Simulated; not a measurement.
**Single-point calculation, with input and output: TaN**

TaN (P-6m2, 2 atoms in the cell), computed with DFT, LDA, plane waves, PAW, no spin polarisation.

The structure derives from an entry of the Crystallography Open Database. Some settings of this run were made unusual or wrong on purpose. Figures and captions count atoms from 1; the log counts them from 0 in places.

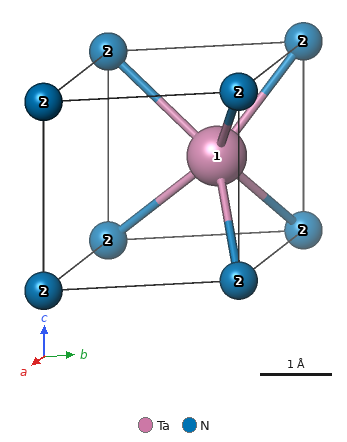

The structure as given in the input (ball-and-stick view of the cell of the calculation, seen slightly off an axis; atoms are numbered from 1 in the order of the input). Near neighbours in the crystal (not all of them lie inside the picture): Ta has 6 N at 2.15 Å and 8 Ta at 2.79 to 2.83 Å; N has 6 Ta at 2.15 Å.

## Input file
```yaml
crystal:
  lattice:
    - [2.8272558717, 0.0, 0.0]
    - [-1.4136279359, 2.4484754079, 0.0]
    - [0.0, 0.0, 2.7874599332]
  atoms:
    - { symbol: Ta, position: [0.3333333333, 0.6666666667, 0.5] }
    - { symbol: "N", position: [0.0, 0.0, 0.0] }
basis:
  ecutwfc: 420
kpoints:
  mp_grid: { grid: [18, 18, 14] }
hamiltonian:
  xc: lda
scf:
  occupations: { method: fixed }
  max_iter: 60
output:
  forces: true
  eigenvalues: true
  stress: true
```

Machine: 1 thread of AMD EPYC (Zen 3), 189 GiB of memory available, shared host.

Launch command:
```bash
dft run input.yaml --threads 1 --pin off --max-ram 3072MiB --backend cpu --events-out ev --progress --plain --runs-dir out
```

## Output
```
Engine: dft, x86_64-unknown-linux-gnu
Pseudopotentials: kind: paw
Pseudopotential: Ta, paw, valence charge 13, recommended cutoff 420 eV (normal), Ta.paw
Pseudopotential: N, paw, valence charge 5, recommended cutoff 420 eV (normal), N.paw
Functional definition: SPW92
  exchange = slater_x
  correlation = pw_c
Crystal: 2 atoms, lattice volume = 19.296 Å³
Basis set: ecut = 420 eV, 393 PW (Γ)
Bands: 13, of which v1, the nominal top of the filled ones, is band 9 counted from 1 (8 counted from 0)
Symmetry: 12 space group operations
Space group: P-6m2 (ITA 187), of the structure as read, at distance tolerance 2.7e-5 Å
k-points: 296 of 4536 (time reversal used)
Non-local potential: Ta, projectors of the file, l = 0: 3, l = 1: 2, l = 2: 2, l = 3: 1
Non-local potential: N, projectors of the file, l = 0: 2, l = 1: 2, l = 2: 1
PAW form: soft (Blöchl's): semilocal exchange-correlation on the pseudo side does not see the compensation charge
PAW frozen core: Ta, regenerated for the run's functional, and the local potential with it (the file was generated under x = pbe(κ = 0.804, μ = 0.2195149727645171), c = pbe(β = 0.06672455060314922))
PAW frozen core: N, regenerated for the run's functional, and the local potential with it (the file was generated under x = pbe(κ = 0.804, μ = 0.2195149727645171), c = pbe(β = 0.06672455060314922))
PAW one-centre angular grid: Ta, 590 points (default); XC on 64 Gauss nodes
PAW one-centre angular grid: N, 110 points (default); XC on 64 Gauss nodes
Initial density: superposition of atomic densities (neutral atoms: chi_scale 0, normalization atom), corrected by the library's trained network
Initial wavefunctions: pseudopotential atomic-orbital guess
Functional: x = slater, c = lda
SCF iter   1: F=—  HF=-10059.132244 eV  |F-HF|=—  |Δ(HF+E_count)|=         —  Δρ=1.88e-2  dr2=7.09e-2  ethr=1.77e-3  ⟨swp⟩=4.0  Hψ=18317  notcnv=0  defer=539
preconditioner: auto → none  [insulator: Δε(μ)=0.056 eV  Ē_g=11.931 eV  n_scr=8 (ndim 8)  ℏωp=26.7 eV  f_vac=0.000  ε∞_Penn≈6.0]
SCF iter   2: F=—  HF=-10059.123046 eV  |F-HF|=—  |Δ(HF+E_count)|=   9.20e-3  Δρ=1.42e-2  dr2=3.38e-2  ethr=3.94e-4  ⟨swp⟩=2.4  Hψ=7841  notcnv=0  defer=588
SCF iter   3: F=—  HF=-10059.114292 eV  |F-HF|=—  |Δ(HF+E_count)|=   8.75e-3  Δρ=3.87e-3  dr2=9.59e-4  ethr=1.88e-4  ⟨swp⟩=2.1  Hψ=5809  notcnv=0  defer=588
SCF iter   4: F=—  HF=-10059.114156 eV  |F-HF|=—  |Δ(HF+E_count)|=   1.36e-4  Δρ=3.62e-4  dr2=6.99e-6  ethr=5.33e-6  ⟨swp⟩=2.4  Hψ=5564  notcnv=0  defer=591
SCF iter   5: F=—  HF=-10059.114157 eV  |F-HF|=—  |Δ(HF+E_count)|=   5.80e-7  Δρ=5.01e-5  dr2=1.53e-7  ethr=3.88e-8  ⟨swp⟩=2.6  Hψ=6315  notcnv=0  defer=64
SCF iter   6: F=-10059.114157 eV  HF=-10059.114157 eV  |F-HF|=7.29e-10  |Δ(HF+E_count)|=   8.05e-9  Δρ=6.95e-6  dr2=2.37e-9  ethr=5.56e-10  ⟨swp⟩=6.2  Hψ=17588  notcnv=0
WARN: a fill by count may have filled part of one level: at k-index 7 the highest filled band, 22.277893 eV, and the lowest empty band, 22.277893 eV, stand 1.776e-14 eV apart, within the solve's uncertainty, 3.162e-4 eV. If they are one level, whatever splits it, however little, can move the result. A smearing (`scf.occupations.method` with a `width`) well over the split that the run's distortions make, where the deck can take one, can fill the level evenly. On an open shell (a free atom, a radical) an even fill, a smearing's or one that the run's symmetry operations hold, can lie tenths of an eV above a state that splits the level, and an energy difference taken against it is then off by as much. To look for that state on an open shell, re-run with `crystal.symmetry.detect: false`, without `crystal.symmetry.time_reversal: true` (on a non-collinear deck from a starting moment too), where the deck allows it, and compare the energies; that run can end on one of several states, or fail to converge. If the gap is true, a tighter SCF threshold (`scf.convergence.dr2_threshold`, or `saddle.dr2_threshold`, `phonons.dr2_threshold` by `fd` or `hamiltonian.hubbard.lr.dr2_threshold` where that key governs the SCF) lowers that uncertainty; where it stays it is the eigensolver's: a larger `scf.n_extra_bands` or, on support functions, `scf.eigensolver.kind: davidson` lowers it. See `scf.occupations.method`, Limitations, in the input reference
SCF 1 converged in 6 iterations: F = -10059.114157 eV  dr2 = 2.37e-9
  greatest PAW one-centre occupation: 1.000 electrons in one spin orbital (limit 2), on the Ta atom at site 0 (counted from 0), in its partial waves of l = 0
SCF converged after 6 iterations
Free energy (F): -10059.114157 eV
Harris-Foulkes:  -10059.114157 eV  (|F-HF|=7.29e-10)
Internal energy: -10059.114157 eV  (E = F + TS)
E sigma→0 (E₀):  -10059.114157 eV
Fermi energy:    22.653252 eV
--- Per-component energies (eV) ---
  E_band       = -13.921951
  E_kinetic    = 508.564964
  E_local      = -535.333223  (includes V_loc(G=0)·N_el)
  E_nonlocal   = 68.742776
  E_hartree    = 185.082848
  E_xc         = -280.518607
  E_vxc        = -285.437182  (∫ρ·V_xc dr)
  E_paw        = -8268.920029  (= ΣΔE_a)
  E_vpaw       = -140.625416  (= ΣTr[D̂ρ^β])
  E_aug_tail   = 0.000285  (compensation charges beyond the density's cutoff)
  E_ewald      = -1737.072120
  E_core_change = 0.338947  (= ΣΔE_core)
  E_smearing   = -0.000000  (= −TS)
  E_closure    = 0.000000  (closes the sum)
  Σ components = -10059.114157   (vs F -10059.114157, Δ=0.00e0)
--- Forces (eV/Å), atoms counted from 1 ---
  atom   1  Ta     0.00000000     0.00000000    -0.00000000
  atom   2  N      0.00000000     0.00000000    -0.00000000
  max |Σ_I F_I| component: 4.44e-16 eV/Å
--- Stress (GPa, compression-positive) ---
       34.996010       0.000000       0.000000
        0.000000      34.996010      -0.000000
        0.000000      -0.000000      35.429449
  P = ⅓ Tr σ = 35.1405 GPa (351.405 kbar)
--- Band table (eV; the first three rows and the last of 296) ---
  k-point 0: bands = ["-45.6764", "-12.0167", "-11.6653", "-11.6653", "4.0617", "17.4155", "17.4155", "17.6862", "19.4004", "25.6422", "26.4988", "26.4988", "27.0277"]
  k-point 1: bands = ["-45.6724", "-12.0905", "-11.6595", "-11.6595", "4.1963", "17.3663", "17.4630", "17.4630", "19.6789", "25.6788", "25.6788", "25.8064", "27.6270"]
  k-point 2: bands = ["-45.6612", "-12.2923", "-11.6433", "-11.6433", "4.5796", "16.5957", "17.5981", "17.5981", "20.3875", "24.6277", "24.6277", "26.2514", "28.0044"]
  k-point 295: bands = ["-45.4543", "-12.8806", "-12.5858", "-12.4661", "6.2749", "13.2219", "15.5227", "18.5334", "22.1837", "27.9537", "28.3043", "30.1615", "31.0092"]
```

## Outcome

```csv
quantity,value
outcome,converged
space group (tolerance 0.01 Å),P-6m2 (187)
electrons treated,18
free energy,−10059.1142 eV
Fermi energy,22.653 eV
gap on the k-point mesh,none (metallic)
pressure,35.14 GPa
largest force (length of the vector),under 0.001 eV/Å
wall time,19 s
peak memory,0.38 GiB
```

The input was spoiled on purpose: fixed occupations whatever the gap (`scf.occupations`). Fixed occupations are valid only where a gap stays open. The run converged all the same; its numbers are those of the faulty input and shouldn't be used. Results for this metal are sensitive to the k-point mesh. Notes on the run: filled and empty bands overlap.
